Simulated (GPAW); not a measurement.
# BePd (Pm-3m): the Be K absorption edge, part 2 of 3

What does one-electron theory with a core hole give for the Be K edge of BePd (Pm-3m)?

GPAW 26.7.0; X-ray absorption from dipole matrix elements to empty bands, plane-wave PAW LDA.

So far. Step 2 (Ground state of the crystal): The mesh shows no gap, so the system is treated as a metal and the core electron is put at the Fermi level (neutral cell). Step 3 (Spectrum without a core hole, Be atom 2): Main maxima below 24 eV (height): 1.0 eV (0.60), 2.1 eV (0.62), 8.3 eV (2.76) and 16.9 eV (1.01). A K edge sees empty p states on the absorber.

### 5. Spectrum with XCH, Be atom 2

The holes are 5.6 Å apart. In GPAW the data set carries the hole's charge, so charge=0 means a charged cell and charge=-1 a neutral one. The excited electron is kept in the cell, where it fills the lowest empty states and screens the hole. After the field has converged, empty bands are computed with the density fixed and the dipole matrix elements are summed.

File xas.py:

```python
import numpy as np
from ase import Atoms
from ase.parallel import parprint, paropen
from gpaw import GPAW, PW, FermiDirac, Mixer, MixerDif, setup_paths
from gpaw.test import gen
setup_paths.insert(0, '.')
gen('Be', name='fch1s', xcname='LDA', corehole=(1, 0, 1), write_xml=True)
from gpaw.mpi import world
world.barrier()

atoms = Atoms('Pd8Be8',
    cell=[[5.626, 0, 0],
     [0, 5.626, 0],
     [0, 0, 5.626]],
    scaled_positions=[[0.25, 0.25, 0.25],
     [0.25, 0.25, 0.75],
     [0.25, 0.75, 0.25],
     [0.75, 0.25, 0.25],
     [0.25, 0.75, 0.75],
     [0.75, 0.25, 0.75],
     [0.75, 0.75, 0.25],
     [0.75, 0.75, 0.75],
     [0, 0, 0],
     [0, 0, 0.5],
     [0, 0.5, 0],
     [0.5, 0, 0],
     [0, 0.5, 0.5],
     [0.5, 0, 0.5],
     [0.5, 0.5, 0],
     [0.5, 0.5, 0.5]],
    pbc=True)
atoms.calc = calc = GPAW(legacy_gpaw=True, mode=PW(430, force_complex_dtype=True), xc='LDA', setups={8: 'fch1s'},
    kpts={'size': (5, 5, 5), 'gamma': True}, occupations=FermiDirac(0.1),
    charge=-1, mixer=Mixer(0.1, 5, 50), maxiter=150,
    convergence={'density': 0.0001, 'eigenstates': 1e-6}, txt='scf.txt')
energy = atoms.get_potential_energy() + calc.get_reference_energy()
ef = calc.get_fermi_level()
out = dict(energy=energy, fermi=ef, forces=atoms.get_forces().tolist())
parprint(f'all-electron energy {energy:.4f} eV, Fermi level {ef:.4f} eV')
ev = np.array([[calc.get_eigenvalues(k, s) for k in range(len(calc.get_ibz_k_points()))] for s in range(calc.get_number_of_spins())])
out['homo'], out['lumo'], out['counts'] = ev[ev < ef].max(), ev[ev > ef].min(), sorted(set((ev < ef).sum((0, 2)).tolist()))
out['filled'] = (ev[:, 0] < ef).sum(1).tolist()

from ase.units import Ha
from gpaw.xas import dipole_matrix_elements
nb = int(calc.get_number_of_electrons() / 2) + 149
top, nb = nb, nb + 8 + nb // 12
nscf = calc.fixed_density(kpts={'size': (6, 6, 6), 'gamma': True}, nbands=nb,
    convergence={'bands': top, 'eigenstates': 5e-3}, maxiter=60, txt='nscf.txt')
cell = atoms.cell.array
ops = [cell.T @ U.T @ np.linalg.inv(cell.T) for U in nscf.wfs.kd.symmetry.op_scc]
E = np.arange(-6, 34, 0.1)
fwhm = np.interp(E, [4, 25], [0.9, 3.5])
Y, X, zero, highest = 0, 0, 1e9, 1e9
for spin in range(nscf.get_number_of_spins()):
    wfs = nscf.wfs
    mine = wfs.bd.get_slice()  # this rank's bands
    A = dipole_matrix_elements(wfs.setups[8])
    eps = np.zeros((wfs.kd.nibzkpts, nb))
    d = np.zeros((3, A.shape[1], wfs.kd.nibzkpts, nb), complex)
    for kpt in wfs.kpt_u:
        if kpt.s == spin and 8 in kpt.P_ani:
            eps[kpt.k, mine] = kpt.eps_n * Ha
            d[:, :, kpt.k, mine] = (kpt.weight * wfs.nspins / 2) ** 0.5 * np.inner(A, kpt.P_ani[8])
    world.sum(eps)
    world.sum(d)
    T = np.einsum('amkn,bmkn->abkn', d, d.conj()).real
    T = sum(np.einsum('ai,ijkn,bj->abkn', R, T, R) for R in ops) / len(ops)
    empty = eps > ef
    zero, highest = min(zero, eps[empty].min()), min(highest, eps[:, top - 1].min())
    lines = [(eps, T, empty)] if spin == 0 else lines + [(eps, T, empty)]
for eps, T, empty in lines:
    f = np.einsum('aakn->akn', T).reshape(3, -1)
    x = eps.ravel() - zero
    w = np.interp(x, E, fwhm) / 2.35482
    g = np.exp(-0.5 * ((E[:, None] - x) / w) ** 2) / (w * (2 * np.pi) ** 0.5)
    Y = Y + (f * empty.ravel()) @ g.T
    X = X + (f * ~empty.ravel()) @ g.T
out.update(E=E.round(2).tolist(), xas=Y.tolist(), xes=X.tolist(), zero=zero, valid=highest - zero, nk=len(eps), nb=nb)
for i in range(0, len(E), 10):
    parprint(f'{E[i]:7.2f}', *(f'{v:10.3e}' for v in Y[:, i]))
import json
with paropen('out.json', 'w') as f:
    json.dump(out, f)
```

Launch:

```sh
> OMP_NUM_THREADS=1 mpirun -n 4 gpaw python xas.py
```

Numbers of over 12 decimals in the logs are rounded to 6 here.

The program printed:

```text
Input parameters:
  charge: -1
  convergence: {density: 0.0001,
                eigenstates: 1e-06}
  kpts: {gamma: True,
         size: (5, 5, 5)}
  maxiter: 150
  mixer: {backend: pulay,
          beta: 0.1,
          method: separate,
          nmaxold: 5,
          weight: 50}
  mode: {ecut: 430.0,
         force_complex_dtype: True,
         name: pw}
  occupations: {fixmagmom: False,
                name: fermi-dirac,
                width: 0.1}
  setups: {8: fch1s}

Initialize ...

[... PAW data sets ...]

Reference energy: -1099803.401574  # eV

Spin-paired calculation

[... convergence settings ...]
Symmetries present (total): 48
  [... symmetry matrices ...]

125 k-points: 5 x 5 x 5 Monkhorst-Pack grid
10 k-points in the irreducible part of the Brillouin zone
       k-points in crystal coordinates                weights
   0:     0.00000000    0.00000000    0.00000000          1/125
   1:     0.20000000    0.00000000    0.00000000          6/125
   2:     0.20000000    0.20000000    0.00000000         12/125
   3:     0.20000000    0.20000000    0.20000000          8/125
   4:     0.40000000    0.00000000    0.00000000          6/125
   5:     0.40000000    0.20000000    0.00000000         24/125
   6:     0.40000000    0.20000000    0.20000000         24/125
   7:     0.40000000    0.40000000    0.00000000         12/125
   8:     0.40000000    0.40000000    0.20000000         24/125
   9:     0.40000000    0.40000000    0.40000000          8/125

Wave functions: Plane wave expansion
  Cutoff energy: 430.000 eV
  Number of coefficients (min, max): 3587, 3695
  Pulay-stress correction: 0.000000 eV/Ang^3 (de/decut=0.000000)
  Using FFTW library
  Wavefunction extrapolation:
    Improved wavefunction reuse through dual PAW basis

Occupation numbers: Fermi-Dirac:
  width: 0.1000  # eV

Eigensolver
   Davidson(niter=2)

Densities:
  Coarse grid: 27*27*27 grid
  Fine grid: 54*54*54 grid
  Total Charge: 0.000000

Density mixing:
  Method: separate
  Backend: pulay
  Linear mixing parameter: 0.1
  old densities: 5
  Width of damping distribution: 1.1
  Damping of long wavelength oscillations: 50

[... Hamiltonian set-up ...]
Number of atoms: 16
Number of atomic orbitals: 128
Number of bands in calculation: 91
Number of valence electrons: 145
Bands to converge: occupied

... initialized

Initializing position-dependent things.

Density initialized from atomic densities
Creating initial wave functions:
  91 bands from LCAO basis set

Positions:
   0 Pd     1.406500    1.406500    1.406500    ( 0.0000,  0.0000,  0.0000)
   1 Pd     1.406500    1.406500    4.219500    ( 0.0000,  0.0000,  0.0000)
   2 Pd     1.406500    4.219500    1.406500    ( 0.0000,  0.0000,  0.0000)
   3 Pd     4.219500    1.406500    1.406500    ( 0.0000,  0.0000,  0.0000)
   4 Pd     1.406500    4.219500    4.219500    ( 0.0000,  0.0000,  0.0000)
   5 Pd     4.219500    1.406500    4.219500    ( 0.0000,  0.0000,  0.0000)
   6 Pd     4.219500    4.219500    1.406500    ( 0.0000,  0.0000,  0.0000)
[...]
13 Be     2.813000    0.000000    2.813000    ( 0.0000,  0.0000,  0.0000)
  14 Be     2.813000    2.813000    0.000000    ( 0.0000,  0.0000,  0.0000)
  15 Be     2.813000    2.813000    2.813000    ( 0.0000,  0.0000,  0.0000)

Unit cell:
           periodic     x           y           z      points  spacing
  1. axis:    yes    5.626000    0.000000    0.000000    27     0.2084
  2. axis:    yes    0.000000    5.626000    0.000000    27     0.2084
  3. axis:    yes    0.000000    0.000000    5.626000    27     0.2084

  Lengths:   5.626000   5.626000   5.626000
  Angles:   90.000000  90.000000  90.000000

Effective grid spacing dv^(1/3) = 0.2084

iter:   1  -136.962090
iter:   2  -110.329325   -0.55  -0.93
iter:   3   -97.537578   -0.01  -1.12
iter:   4   -97.224960   -1.28  -1.72
iter:   5   -97.131072   -2.19  -1.77
iter:   6   -96.757786   -2.01  -1.81
iter:   7   -96.722988   -2.92  -2.56
iter:   8   -96.724147c  -3.63  -2.95
iter:   9   -96.723626c  -3.82  -3.00
iter:  10   -96.723487c  -4.46  -3.34
iter:  11   -96.723579c  -4.64  -3.43
iter:  12   -96.723633c  -4.90  -3.55
iter:  13   -96.723645c  -5.64  -3.92
iter:  14   -96.723662c  -5.99  -3.91
iter:  15   -96.723676c  -6.58c -3.86
iter:  16   -96.723673c  -6.80c -3.88
iter:  17   -96.723652c  -7.17c -3.89
iter:  18   -96.723665c  -6.49c -3.92
iter:  19   -96.723661c  -6.81c -3.89
iter:  20   -96.723650c  -6.19c -3.91
iter:  21   -96.723644c  -7.50c -4.40c

Converged after 21 iterations.

Dipole moment: (0.000000, 0.000000, 0.000000) |e|*Ang

Energy contributions relative to reference atoms: (reference = -1099803.401574)

Kinetic:         -2.110313
Potential:      -31.702963
External:        +0.000000
XC:             -61.660809
Entropy (-ST):   -0.207396
Local:           -1.145860
SIC:             +0.000000
--------------------------
Free energy:    -96.827342
Extrapolated:   -96.723644

Showing only first 2 kpts
 Kpt  Band  Eigenvalues  Occupancy
  0    70      8.42801    2.00000
  0    71      8.42801    2.00000
  0    72      8.50415    1.99999
  0    73      8.50415    1.99999

  1    70      8.47408    1.99999
  1    71      8.49573    1.99999
  1    72      8.95549    1.99904
[...]
Fermi level: 9.71920

No gap
No difference between direct/indirect transitions

Forces in eV/Ang:
  0 Pd   -0.30133   -0.30133   -0.30133
  1 Pd   -0.30133   -0.30133    0.30133
  2 Pd   -0.30133    0.30133   -0.30133
  3 Pd    0.30133   -0.30133   -0.30133
  4 Pd   -0.30133    0.30133    0.30133
  5 Pd    0.30133   -0.30133    0.30133
  6 Pd    0.30133    0.30133   -0.30133
[...]
13 Be    0.00000    0.00000    0.00000
 14 Be    0.00000    0.00000   -0.00000
 15 Be    0.00000    0.00000    0.00000
Scalar-relativistic atomic LDA calculation for Be (Beryllium, Z=4)
Core hole in 1s state (1s occupation: 1.0)
300 radial gridpoints.
|------------------------------------------------|
|------------------------------------------------|
[... the atom generator's iteration count ...]

Energy contributions:
-------------------------
Kinetic:       +9.701966
XC:            -1.472815
Potential:    -18.021290
-------------------------
Total:         -9.792139

state      eigenvalue         ekin         rmax
-----------------------------------------------
1s^1.0 :    -5.492520     7.494738        0.256
2s^2.0 :    -0.657310     1.103614        1.598
2p^0.0 :    -0.520184     1.009887        1.393
-----------------------------------------------
(units: Bohr and Hartree)

Generating PAW setup
Kinetic energy of the core from tauc = 7.496378
Cutoffs:
rc(s)=1.500
rc(p)=1.500
rc(d)=1.500
rc(vbar)=1.350
rc(comp)=1.500
rc(nct)=1.500

Kinetic energy of the core states: 7.494738
Charge: 1.0
Core electrons: 1.0
Valence electrons: 2.0
Pseudo-core charge: 0.042972
Shape function alpha=4.444
Pseudo-electron charge 2.094167
state    eigenvalue         norm
--------------------------------
2s(2) :    -0.657310     1.025597
*s    :     0.342690
2p(0) :    -0.520184     0.946535
*p    :     0.479816
*d    :     0.000000
--------------------------------

Diagonalizing with gridspacing h=0.050

state   all-electron     PAW
-------------------------------
2s:      -0.657310    -0.657497
2p:      -0.520184    -0.520683
*d:                   -0.085123
*f:                   -0.016603
-------------------------------
all-electron energy -1099900.1252 eV, Fermi level 9.7192 eV
[...]
31.00  5.531e-04  5.531e-04  5.531e-04
  32.00  5.764e-04  5.764e-04  5.764e-04
  33.00  5.617e-04  5.617e-04  5.617e-04
```

Run time: 68 s. Hardware: 4 MPI ranks of AMD EPYC 9R14 (Zen 4), shared host; peak memory 0.41 GiB.

The Be K spectrum, Be atom 2, excited-electron core hole (neutral cell) (energy from the lowest empty level; intensity scaled to a mean of 1 over the first 20 eV):

```csv
E (eV),intensity
-2.0,0.00
-0.5,0.14
1.0,1.27
2.5,0.82
4.0,1.01
5.5,4.19
7.0,1.46
8.5,0.44
10.0,0.32
11.5,0.44
13.0,0.60
14.5,0.84
16.0,0.83
17.5,0.60
19.0,0.53
20.5,0.58
22.0,0.62
23.5,0.66
25.0,0.72
26.5,0.75
28.0,0.68
29.5,0.54
31.0,0.50
```

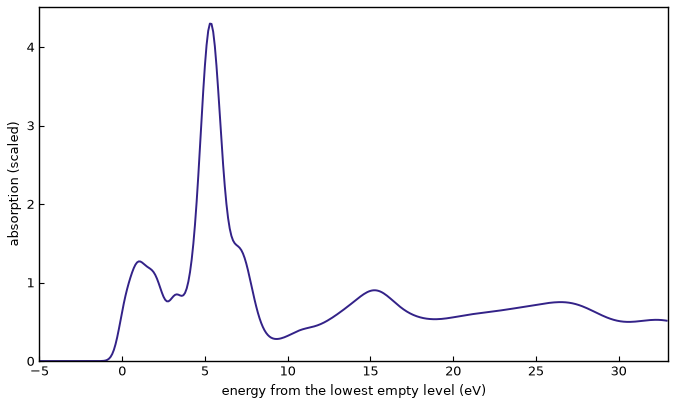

The Be K edge, Be atom 2, excited-electron core hole (neutral cell): main maxima at 1.0, 5.3 and 15.2 eV.

Main maxima below 24 eV (height): 1.0 eV (1.27), 5.3 eV (4.30) and 15.2 eV (0.90). 

The total-energy difference is 115.11 eV. One term is added: -4.44 eV, since the hole is spin-paired here and a spin-polarised one costs that much less in the free atom (computed apart). The photon energy is then 110.67 eV. The tabulated edge of the element is 111.5 eV. The functional leaves an error in such absolute values: in the free atom LDA prices this hole 1.6 eV below PBE (computed apart), and PBE is itself good to a few eV.

### 6. Reference energy of the cell

The cell and mesh change for the next run, so it gets a reference energy of its own.

File scf.py:

```python
import numpy as np
from ase import Atoms
from ase.parallel import parprint, paropen
from gpaw import GPAW, PW, FermiDirac, Mixer, MixerDif, setup_paths
from gpaw.test import gen
setup_paths.insert(0, '.')
gen('Be', name='nch1s', xcname='LDA', corehole=(1, 0, 0), write_xml=True)
from gpaw.mpi import world
world.barrier()

atoms = Atoms('PdBe',
    cell=[[2.813, 0, 0],
     [0, 2.813, 0],
     [0, 0, 2.813]],
    scaled_positions=[[0.5, 0.5, 0.5],
     [0, 0, 0]],
    pbc=True)
atoms.calc = calc = GPAW(legacy_gpaw=True, mode=PW(430, force_complex_dtype=True), xc='LDA', setups={1: 'nch1s'},
    kpts={'size': (9, 9, 9), 'gamma': True}, occupations=FermiDirac(0.1),
    charge=0, mixer=Mixer(0.1, 5, 50), maxiter=150,
    convergence={'density': 0.0001, 'eigenstates': 1e-6}, txt='scf.txt')
energy = atoms.get_potential_energy() + calc.get_reference_energy()
ef = calc.get_fermi_level()
out = dict(energy=energy, fermi=ef, forces=atoms.get_forces().tolist())
parprint(f'all-electron energy {energy:.4f} eV, Fermi level {ef:.4f} eV')
ev = np.array([[calc.get_eigenvalues(k, s) for k in range(len(calc.get_ibz_k_points()))] for s in range(calc.get_number_of_spins())])
out['homo'], out['lumo'], out['counts'] = ev[ev < ef].max(), ev[ev > ef].min(), sorted(set((ev < ef).sum((0, 2)).tolist()))
out['filled'] = (ev[:, 0] < ef).sum(1).tolist()
import json
with paropen('out.json', 'w') as f:
    json.dump(out, f)
```

Launch:

```sh
> OMP_NUM_THREADS=1 mpirun -n 4 gpaw python scf.py
```

The program printed:

```text
Input parameters:
  convergence: {density: 0.0001,
                eigenstates: 1e-06}
  kpts: {gamma: True,
         size: (9, 9, 9)}
  maxiter: 150
  mixer: {backend: pulay,
          beta: 0.1,
          method: separate,
          nmaxold: 5,
          weight: 50}
  mode: {ecut: 430.0,
         force_complex_dtype: True,
         name: pw}
  occupations: {fixmagmom: False,
                name: fermi-dirac,
[...]
2s(2) :    -0.205785     0.998227
*s    :     0.794215
2p(0) :    -0.077135     0.989984
*p    :     0.922865
*d    :     0.000000
--------------------------------

Diagonalizing with gridspacing h=0.050

state   all-electron     PAW
-------------------------------
2s:      -0.205785    -0.205855
2p:      -0.077135    -0.077225
*d:                    0.040062
*f:                    0.071942
-------------------------------
all-electron energy -137501.9226 eV, Fermi level 9.6309 eV
[key lines of the parts left out:]
Converged after 12 iterations.
Dipole moment: (0.000000, 0.000000, 0.000000) |e|*Ang
Free energy:    -10.668831
Fermi level: 9.63090
```

The job ended after 3.2 s (4 MPI ranks; peak memory 0.16 GiB).

### 7. Spectrum with XCH, Be atom 2

A smaller cell brings the holes closer; here they are 2.8 Å apart.

Changed against the first core-hole run: supercell atoms from 16 to 2; the field's mesh follows (5×5×5 to 9×9×9).

Edit xas.py of step 5 so:

```diff
@@ -10,25 +10,11 @@
 
-atoms = Atoms('Pd8Be8',
-    cell=[[5.626, 0, 0],
-     [0, 5.626, 0],
-     [0, 0, 5.626]],
-    scaled_positions=[[0.25, 0.25, 0.25],
-     [0.25, 0.25, 0.75],
-     [0.25, 0.75, 0.25],
-     [0.75, 0.25, 0.25],
-     [0.25, 0.75, 0.75],
-     [0.75, 0.25, 0.75],
-     [0.75, 0.75, 0.25],
-     [0.75, 0.75, 0.75],
-     [0, 0, 0],
-     [0, 0, 0.5],
-     [0, 0.5, 0],
-     [0.5, 0, 0],
-     [0, 0.5, 0.5],
-     [0.5, 0, 0.5],
-     [0.5, 0.5, 0],
-     [0.5, 0.5, 0.5]],
+atoms = Atoms('PdBe',
+    cell=[[2.813, 0, 0],
+     [0, 2.813, 0],
+     [0, 0, 2.813]],
+    scaled_positions=[[0.5, 0.5, 0.5],
+     [0, 0, 0]],
     pbc=True)
-atoms.calc = calc = GPAW(legacy_gpaw=True, mode=PW(430, force_complex_dtype=True), xc='LDA', setups={8: 'fch1s'},
-    kpts={'size': (5, 5, 5), 'gamma': True}, occupations=FermiDirac(0.1),
+atoms.calc = calc = GPAW(legacy_gpaw=True, mode=PW(430, force_complex_dtype=True), xc='LDA', setups={1: 'fch1s'},
+    kpts={'size': (9, 9, 9), 'gamma': True}, occupations=FermiDirac(0.1),
     charge=-1, mixer=Mixer(0.1, 5, 50), maxiter=150,
@@ -45,6 +31,7 @@
 from gpaw.xas import dipole_matrix_elements
-nb = int(calc.get_number_of_electrons() / 2) + 149
-top, nb = nb, nb + 8 + nb // 12
-nscf = calc.fixed_density(kpts={'size': (6, 6, 6), 'gamma': True}, nbands=nb,
-    convergence={'bands': top, 'eigenstates': 5e-3}, maxiter=60, txt='nscf.txt')
+nb = int(calc.get_number_of_electrons() / 2) + 22
+top = nb
+nscf = calc.fixed_density(kpts={'size': (11, 11, 11), 'gamma': True},
+    convergence={'eigenstates': 1.0}, txt='nscf.txt')
+nscf.diagonalize_full_hamiltonian(nbands=nb)
 cell = atoms.cell.array
@@ -57,3 +44,3 @@
     mine = wfs.bd.get_slice()  # this rank's bands
-    A = dipole_matrix_elements(wfs.setups[8])
+    A = dipole_matrix_elements(wfs.setups[1])
     eps = np.zeros((wfs.kd.nibzkpts, nb))
@@ -61,5 +48,5 @@
     for kpt in wfs.kpt_u:
-        if kpt.s == spin and 8 in kpt.P_ani:
+        if kpt.s == spin and 1 in kpt.P_ani:
             eps[kpt.k, mine] = kpt.eps_n * Ha
-            d[:, :, kpt.k, mine] = (kpt.weight * wfs.nspins / 2) ** 0.5 * np.inner(A, kpt.P_ani[8])
+            d[:, :, kpt.k, mine] = (kpt.weight * wfs.nspins / 2) ** 0.5 * np.inner(A, kpt.P_ani[1])
     world.sum(eps)
```

Launch:

```sh
> OMP_NUM_THREADS=1 mpirun -n 4 gpaw python xas.py
```

The program printed:

```text
Input parameters:
  charge: -1
  convergence: {density: 0.0001,
                eigenstates: 1e-06}
  kpts: {gamma: True,
         size: (9, 9, 9)}
  maxiter: 150
  mixer: {backend: pulay,
          beta: 0.1,
          method: separate,
          nmaxold: 5,
          weight: 50}
  mode: {ecut: 430.0,
         force_complex_dtype: True,
         name: pw}
  occupations: {fixmagmom: False,
[...]
*p    :     0.479816
*d    :     0.000000
--------------------------------

Diagonalizing with gridspacing h=0.050

state   all-electron     PAW
-------------------------------
2s:      -0.657310    -0.657497
2p:      -0.520184    -0.520683
*d:                   -0.085123
*f:                   -0.016603
-------------------------------
all-electron energy -137386.6054 eV, Fermi level 10.3931 eV
[...]
32.00  5.126e-04  5.126e-04  5.126e-04
  33.00  4.554e-04  4.554e-04  4.554e-04
[key lines of the parts left out:]
Converged after 13 iterations.
Dipole moment: (0.000000, -0.000000, 0.000000) |e|*Ang
Free energy:    -22.086492
Fermi level: 10.39305
```

Run time: 5.4 s. Hardware: 4 MPI ranks; peak memory 0.19 GiB; 21 s of CPU time.

These settings depart from the first run's and aren't meant as converged.

The scaled spectrum changes by 95 % r.m.s. A shift of -1.6 eV leaves 33 %. The highest intensity below 16 eV goes from 5.3 eV (4.30) to 3.9 eV (4.99).

```
E (eV)  first run  this run
  -2.0       0.00      0.00
  -0.5       0.14      0.14
   1.0       1.27      0.86
   2.5       0.82      1.73
   4.0       1.01      4.93
   5.5       4.19      0.36
   7.0       1.46      0.32
   8.5       0.44      0.50
  10.0       0.32      0.57
  11.5       0.44      0.68
  13.0       0.60      0.81
  14.5       0.84      0.98
  16.0       0.83      0.77
  17.5       0.60      0.58
  19.0       0.53      0.61
  20.5       0.58      0.65
  22.0       0.62      0.61
  23.5       0.66      0.70
  25.0       0.72      0.70
  26.5       0.75      0.51
  28.0       0.68      0.40
  29.5       0.54      0.46
  31.0       0.50      0.50
```

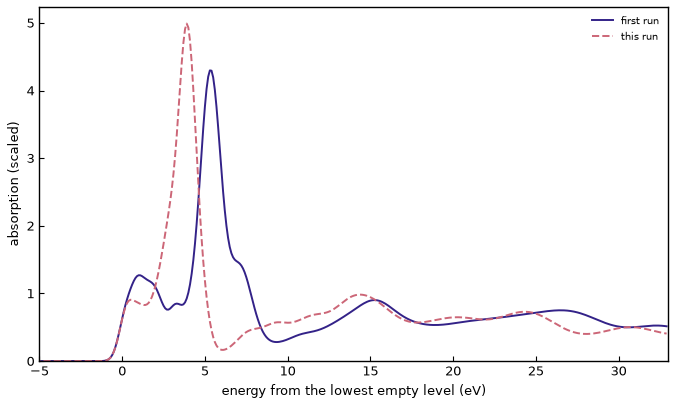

This run beside the first core-hole run.

(Part 2 of 3 ends here.)

[Banner, clock and machine lines of the logs are left out without a mark of their own.]

[Logs are printed without paths, hosts, clocks, repeated set-up lines and the standing remarks that a program may print on its own settings, such as how far it seeks lower states.]

[Hosts, paths, dates, database ids (printed as entryN), source tags and the programs' standing remarks are cut or masked in the printed files.]

[Lists of maxima count a maximum above −3 eV only where it reaches 4 % of the highest in the window and stands out from its surroundings by 2 % of it (1.5 % where it reaches 55 %); shoulders and weaker maxima are passed over, and of the rest the first, up to two pre-edge ones and the few strongest are named.]
